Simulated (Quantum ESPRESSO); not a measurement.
# SnS₂: zone-centre modes as displacements

SnS₂ in the hexagonal space group P6₃mc. Drawn are two of the zone-centre modes. The arrows give direction and relative size of each atom's displacement. Modes computed with LDA in Quantum ESPRESSO (a plane-wave cutoff of 980 eV and 6 × 6 × 2 k-points), at the computed lattice constants.

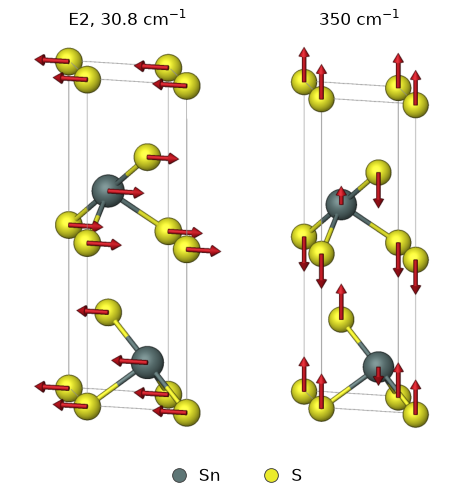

The E2 mode at 30.8 cm⁻¹ is twofold, so the motion can also point elsewhere; in it Sn has 69 % of the kinetic energy. It absorbs no infrared light. The mode at 350 cm⁻¹: S has 66 % of the kinetic energy. It absorbs no infrared light.

SnS₂ normally takes another structure (P3̄m1).

Wall times in the study that this comes from, which may hold more runs than are used here (LDA, SnS2, 6 atoms, k-mesh 6×6×2, cutoff 72 Ry), on shared hosts:

| program | run | hardware | wall time |
| --- | --- | --- | --- |
| Quantum ESPRESSO's pw.x | SCF | 4 MPI ranks of Arm Neoverse V2 | 24 s |
| Quantum ESPRESSO's ph.x | phonons by linear response | 4 MPI ranks of Arm Neoverse V2 | 24 min |
| Quantum ESPRESSO's dynmat.x | zone-centre modes, IR and Raman | 1 thread of Arm Neoverse V2 | 0.46 s |

Each time is that of one step. Some steps read the files of earlier runs, which need not all be listed here.

[This study's Quantum ESPRESSO runs used version 7.5.]
